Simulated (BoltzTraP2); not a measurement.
# CsLuS₂: the thermopower peaks and the band gap

CsLuS₂ (space group R3̄m, No. 166), with a = 3.951 Å and c = 23.720 Å. Bands from the unnamed code with r²SCAN, interpolated and summed by BoltzTraP2 with a constant relaxation time.

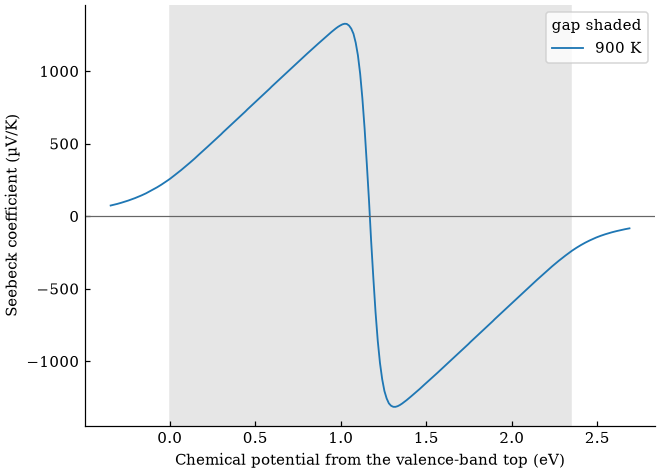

At 900 K S reaches 1326 µV/K on the hole side of the gap and −1315 µV/K on the electron side. It passes through zero at 1.17 eV, where the parts of holes and electrons cancel, close to the middle of the gap. The rule of Goldsmid and Sharp, E_g ≈ 2e|S|T at the largest |S|, gives 2.39 eV; the gap of these bands is 2.35 eV. r²SCAN tends to make gaps too small, and the peaks with them. The run says nothing on whether this crystal structure is the stable one.

Unless a measurement is named, the values are calculated.

Wall times in the study that this comes from, which may hold more runs than are used here (r2SCAN, CsLuS2, 4 atoms), all on 2 threads of Intel Xeon 6975P-C (Granite Rapids), shared host:

| program | run | k-mesh | cutoff | dense mesh | wall time |
| --- | --- | --- | --- | --- | --- |
| unnamed code | SCF | 9×9×9 | 500 eV | – | 11 s |
| unnamed code | SCF, dense-mesh levels and bands, from a saved state | 9×9×9 | 500 eV | 18×18×18 | 37 s |
| BoltzTraP2 | BoltzTraP2 interpolation and integration | – | – | 18×18×18 | 5.1 s |
